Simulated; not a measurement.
# MgSe: Seebeck coefficient of electrons by LDA and PBE

MgSe (space group Fm3̄m, No. 225), a = 5.451 Å. The same cell, computed in Quantum ESPRESSO with LDA and PBE; rigid bands, constant relaxation time.

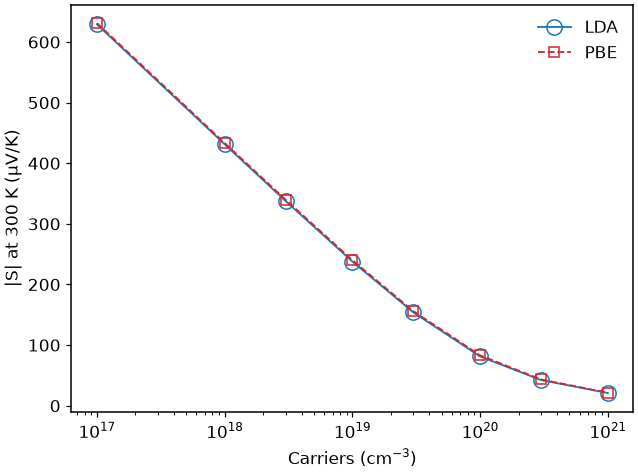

```
functional  gap (eV)  |S| at 10²⁰ cm⁻³ (µV/K)
       LDA      1.66                       81
       PBE      1.82                       83
```

The gap ranges from 1.66 to 1.82 eV, but |S| of electrons at 10²⁰ cm⁻³ differs by only 2 µV/K: with one kind of carrier S depends on the shape of its own band edge, not on the gap. Spin–orbit coupling is left out.

Measured cost of this study's runs, whether or not they are used above (Quantum ESPRESSO's pw.x, MgSe, 2 atoms, cutoff 86 Ry), all on 4 MPI ranks of Intel Xeon 6975P-C (Granite Rapids), shared host:

| run | level | k-mesh | dense mesh | wall time |
| --- | --- | --- | --- | --- |
| SCF | LDA | 8×8×8 | – | 4.5 s |
| states at fixed density | LDA | 18×18×18 | 18×18×18 | 17 s |
| bands at fixed density | LDA | – | – | 15 s |
| SCF | PBE | 8×8×8 | – | 5.1 s |
| states at fixed density | PBE | 18×18×18 | 18×18×18 | 17 s |
| bands at fixed density | PBE | – | – | 14 s |

Each time is that of one step. Some steps read the files of earlier runs, which need not all be listed here.

[This study's Quantum ESPRESSO runs used version 7.5.]
